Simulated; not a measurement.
# SrO (Fm-3m): La_Sr, q = +1, part 2 of 2

Wanted: the geometry of La_Sr at charge +1 in SrO (Fm-3m), and the states that it brings. We take a cell of 54 host atoms with 1 Sr taken out and 1 La put in.

Plane-wave PAW DFT, r2SCAN; relaxation and single points of a defect supercell at fixed charge in a uniform background.

So far: Starting point; Relaxing the atoms, r2SCAN.

### Step 3. Single point on the relaxed structure

Level of this step: plane-wave PAW DFT, r2SCAN; single point of a charged defect supercell on the structure relaxed with r2SCAN; PAW set soft_1.

Defect states can disperse in a cell of this size, so the energy is taken again at a 2×2×2 shifted mesh, on the relaxed structure. This run also reports how far each state near the gap is spread.

The sampling is now a 2×2×2 shifted mesh.

File qp1.point/input.yaml:

```yaml
crystal:
  checkpoint: "../qp1.relax.run"
  host: checkpoint
total_charge: 1
basis:
  ecutwfc: 500
  xc_grid: 2
hamiltonian:
  xc: r2scan
  pseudopotentials: { kind: paw, paw: { folder: soft_1 } }
kpoints:
  mp_grid: { grid: [2, 2, 2], shift: [0.5, 0.5, 0.5] }
scf:
  occupations: { method: fermi_dirac, width: 0.01 }
  max_iter: 80
output:
  forces: true
  eigenvalues: true
  charged_corrections:
    epsilon: 3.86
    static_epsilon: 21.43
    defect_position: [0.5, 0.5, 0.5]
  eigenstates: { localisation: true }
  populations: true
  band_densities: [{ bands: [v1, v1] }, { bands: [c1, c1] }]
  write_density: true
  write_potential: true
  volumetric_format: npy
checkpoint:
  read: "../qp1.relax.run"
  write: "../qp1.point.run"
  compress: false
  write_wavefunctions: false
  write_every: 100000
```

Started as:

```
dft run input.yaml --threads 8 --pin off --max-ram 15073MiB --backend cpu --events-out ev --progress --plain --runs-dir out
```

Numbers of over 12 decimals in the logs are rounded to 6 here.

Log:

```text
[...]
crystal.checkpoint: the structure is that of <dir>, a `relax` run, at its step 4: its result, under r2scan at a charge of 1 e; 54 atoms read, 0 with a starting moment; crystal.structure_sha256 for this input is
La: projections on atomic orbitals take those of the free atom [Kr 4d10] 4f0 5s2 5p6 5d1 6s2, of charge +0.00 (hamiltonian.pseudopotentials.projection_atoms); the dataset's partial waves leave at most 1.9e-5 of an orbital's norm unspanned inside its sphere
[...]
Crystal: 54 atoms, lattice volume = 927.516 Å³
Basis set: ecut = 500 eV, 23505 PW (Γ), exchange–correlation on 160×160×160 points (8 copies of the dense FFT grid, shifted against one another)
Bands: 270, of which v1, the nominal top of the filled ones, is band 216 counted from 1 (215 counted from 0)
Symmetry: 1 space group operations
[...]
k-points: 4 of 8 (time reversal used)
[...]
Stability of the state it starts from, as read at its close in the unpolarized treatment: not read negative (Ritz values of 1 − χ₀K, real part plus size of imaginary part, from 1.0 to 1.9, by its mixing steps under no symmetry)
[...]
SCF iter   1: F=—  HF=-114151.981574 eV  |F-HF|=—  |Δ(HF+E_count)|=         —  Δρ=5.44e-4  dr2=2.91e-3  dr2_τ=1.53e-4  ethr=2.76e-7  ⟨swp⟩=11.0  Hψ=10775  notcnv=0  defer=1
eigensolver tolerance schedule calibrated: the retry pair's looser diagonalisation under-reported the residual by θ = 0.59 (0.15/decade); [...]
[...]
SCF iter   2: F=—  HF=-114151.981014 eV  |F-HF|=—  |Δ(HF+E_count)|=   5.60e-4  Δρ=2.64e-4  dr2=3.03e-4  dr2_τ=1.16e-4  ethr=2.76e-7  ⟨swp⟩=3.2  Hψ=2049  notcnv=0  defer=1
[...]
SCF iter   6: F=-114151.982657 eV  HF=-114151.982657 eV  |F-HF|=1.56e-9  |Δ(HF+E_count)|=   1.60e-7  Δρ=2.34e-6  dr2=3.13e-8  dr2_τ=5.16e-9  ethr=1.09e-11  ⟨swp⟩=15.2  Hψ=9970  notcnv=0
SCF 1 converged in 6 iterations: F = -114151.982657 eV  dr2 = 3.13e-8
[...]
SCF converged after 6 iterations
Free energy (F): -114151.982657 eV
[...]
Internal energy: -114151.982657 eV  (E = F + TS)
E sigma→0 (E₀):  -114151.982657 eV
Fermi energy:    9.588606 eV
[...]
--- Forces (eV/Å), atoms counted from 1 ---
  atom   1  Sr    -0.00022943    -0.00057901    -0.00095423
  atom   2  O      0.00067489     0.00006544     0.00046358
  [... 24 atoms left out ...]
  atom  27  La    -0.00045986    -0.00011464    -0.00036567
  [... 1 atom left out ...]
  atom  29  Sr    -0.00409474    -0.00373239    -0.00102080
  atom  30  O     -0.00089563    -0.00130718    -0.00176229
  [... 2 atoms left out ...]
  atom  33  Sr    -0.00449748    -0.00045225    -0.00415453
  atom  34  O     -0.00128978    -0.00231679    -0.00107534
  [... 1 atom left out ...]
  atom  36  O      0.00170084     0.00091767     0.00095092
  [... 8 atoms left out ...]
  atom  45  Sr    -0.00010855    -0.00416398    -0.00449379
  atom  46  O     -0.00192279    -0.00126823    -0.00109891
  [... 1 atom left out ...]
  atom  48  O      0.00132262     0.00183980     0.00153812
  [... 3 atoms left out ...]
  atom  52  O      0.00099953     0.00139131     0.00249744
  [... 2 atoms left out ...]
  max |Σ_I F_I| component: 8.66e-4 eV/Å
--- Charged-cell corrections in eV (Makov–Payne, q = +1.000 e, ε = 3.860 of the electrons, 21.430 with the ions) ---
[...]
E_corr1          = +0.552417  (monopole, q²α_M/2εL)
  F Makov-Payne    = n/a  (the rows are of the electrons' constant alone; dft place-levels tells what screens the charge)
[...]
--- Band table (eV) ---
[...]
[... further k-points left out ...]
--- Löwdin populations: 54 sites ---
  site symbol       q [e]
     0     Sr      8.3316
     1      O      7.3704
  [... 24 atoms left out ...]
    26     La     10.3639
  [... 1 atom left out ...]
    28     Sr      8.3151
    29      O      7.1709
  [... 2 atoms left out ...]
    32     Sr      8.3151
    33      O      7.1708
  [... 1 atom left out ...]
    35      O      7.1709
  [... 8 atoms left out ...]
    44     Sr      8.3151
    45      O      7.1709
  [... 1 atom left out ...]
    47      O      7.1709
  [... 3 atoms left out ...]
    51      O      7.1708
  [... 2 atoms left out ...]
  spilling = 0.017083 (of n_electrons = 432.000000)
--- Band densities, each state counted as filled ---
  window                                       electrons  max residual (eV)  cut levels
  bands: [v1, v1]                               2.000000             3.5e-9           1
  bands: [c1, c1]                               2.000000             1.1e-4           1
```

Wall time 72 s (8 threads of Arm Neoverse V1, shared host); peak memory 5.8 GiB.

Under r2SCAN at a 2×2×2 shifted mesh the largest force component on this structure is 0.00 eV/Å.

States next to the filling edge at the first k-point, on the run's own zero (eigenstates.tsv). The participation number counts the atoms that a state is spread over, of 54; bands count from 0.

```
spin  band  energy (eV)  occupation  participation  largest share on  share
both   210        7.485        2.00           20.4               O28   0.07
both   211        7.493        2.00           17.8               O54   0.10
both   212        7.493        2.00           17.8               O28   0.10
both   213        7.498        2.00           17.5               O10   0.08
both   214        7.577        2.00           20.0               O18   0.07
both   215        7.577        2.00           20.0               O26   0.07
both   216       11.839        0.00           45.4              La27   0.06
both   217       11.839        0.00           45.4              La27   0.06
both   218       11.846        0.00           44.6              La27   0.07
both   219       12.292        0.00           37.8              La27   0.10
both   220       12.367        0.00           47.8              La27   0.04
```

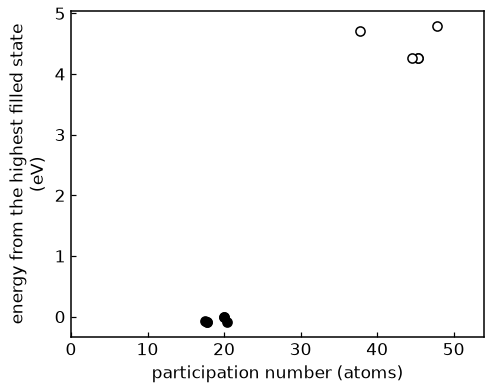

States next to the filling edge at the first k-point: energy against spread. Filled marks are occupied, open marks empty.

Under r2SCAN at the first k-point of a 2×2×2 shifted mesh, the highest filled state is spread over 20 of 54 atoms, and the lowest empty one, 4.26 eV above it, is spread over 45 of 54 atoms.

Valence electrons by atom (Löwdin), nearest atoms first, with the excess over far atoms of the same element, which can also hold differences between inequivalent host sites (the log counts sites from 0):

```
atom  distance from the centre (Å)  electrons  excess
La27                          0.00     10.364       -
 O48                          2.48      7.171  -0.202
 O52                          2.48      7.171  -0.202
 O36                          2.48      7.171  -0.202
 O46                          2.48      7.171  -0.202
 O30                          2.48      7.171  -0.202
 O34                          2.48      7.171  -0.202
Sr45                          3.67      8.315  -0.016
```

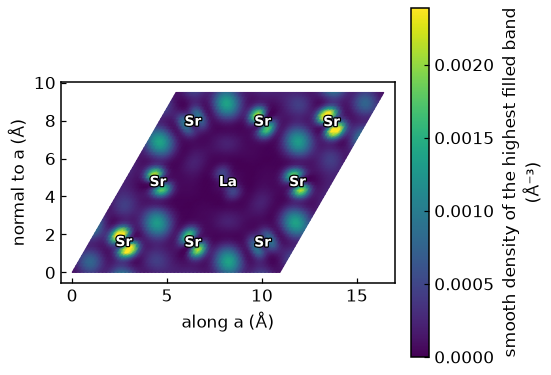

Smooth density of the highest filled band in the ac plane at fractional y = 0.500, through the centre, with atoms of Sr and La within 0.45 Å of it.

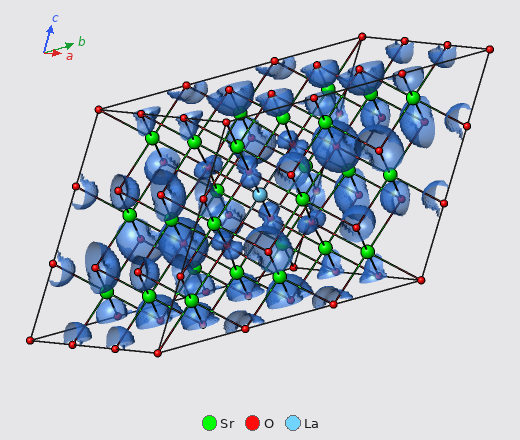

Surface of smooth density of the highest filled band = 0.007 Å⁻³, which holds about 70 % of the integral of its size. Bonds to atoms that aren't drawn are left out.

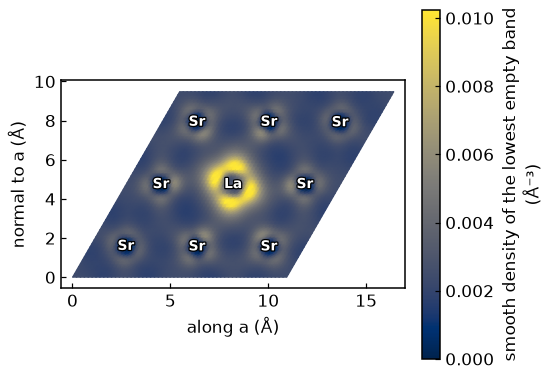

Smooth density of the lowest empty band in the ac plane at fractional y = 0.500, through the centre, with atoms of Sr and La within 0.45 Å of it.

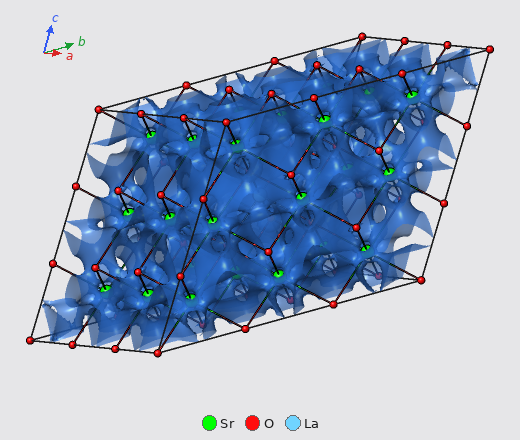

Surface of smooth density of the lowest empty band = 0.0022 Å⁻³, which holds about 70 % of the integral of its size. Bonds to atoms that aren't drawn are left out.

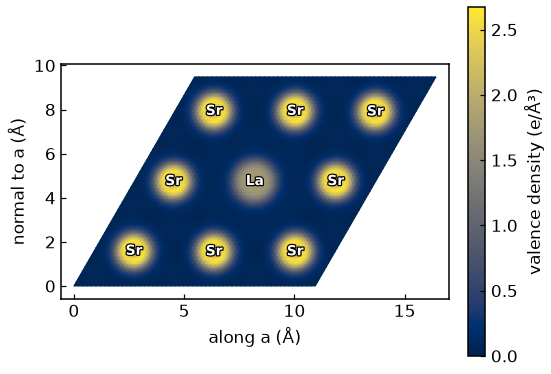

Valence density in the ac plane at fractional y = 0.500, through the centre, with atoms of Sr and La within 0.45 Å of it. It is the smooth field of the valence electrons, not physical close to the nuclei.

From the caveats of place-levels on the r2SCAN run of this state at a 2×2×2 shifted mesh, each cut to its opening words:

- charge +1: how wide its charge is, is not read beside other atoms or cores, and a band state would take no correction
- charge +1: its alignment with the host at atomic sites is doubtful: the cell is too small to show whether the defect's potential has decayed: take a larger one

### Step 4. Summary of results

```yaml
charge: +1
total_moment: none, the run has no spin polarisation
energy_gained_in_the_first_finished_relaxation_of_this_state_as_set_up: 1.15 eV, from the randomly displaced start
largest_displacement_from_the_ideal_sites: 0.10 Å
neighbours_of_la27: O 2.48, O 2.48, O 2.48, O 2.48, O 2.48, O 2.48 Å
move_of_la27_off_its_site: 0.00 Å
highest_filled_state_at_the_first_k_point: spread over 20 of 54 atoms
lowest_empty_state_at_the_first_k_point: 4.26 eV above it, spread over 45 of 54 atoms
```

At charge +1 the cell relaxes by 1.15 eV from its start (a figure that depends in part on that start) in its first finished relaxation; after the last one (r2SCAN) atoms stand up to 0.10 Å from the ideal sites; at the first k-point the highest filled state is spread over 20 of 54 atoms and the lowest empty one lies 4.26 eV above it. place-levels (r2SCAN) holds charge +1 at 0 μB, and puts (+1/0) at 3.85 eV (with band filling) above the valence top, with a gap of 3.80 eV. The energy fell by 1.152 eV from the randomly displaced start; against the sites as typed, O52 ends farthest off, by 0.10 Å, once the mean shift is taken out. Against a neutral run at the same places, place-levels reads the difference in charge as wide (3.62 Å where it is widest against the cell, wide from 1.55 Å); the carrier so read can be that of either run. What this leaves open: r2SCAN makes the gap too small and tends to spread out bound carriers; spin–orbit coupling, which can matter with heavy atoms, is left out.

[Logs are printed without paths, hosts, clocks, repeated set-up lines and the standing remarks that a program may print on its own settings, such as how far it seeks lower states.]

[Hosts, paths, dates, database ids (printed as entryN), source tags and the programs' standing remarks are cut or masked in the printed files.]

[A defect's name tells the site on which it was built; relaxed atoms can leave that site.]

[For some hosts the program warned that the k-mesh of the response run may be too coarse for force constants and the static dielectric constant; such warnings are not shown here.]
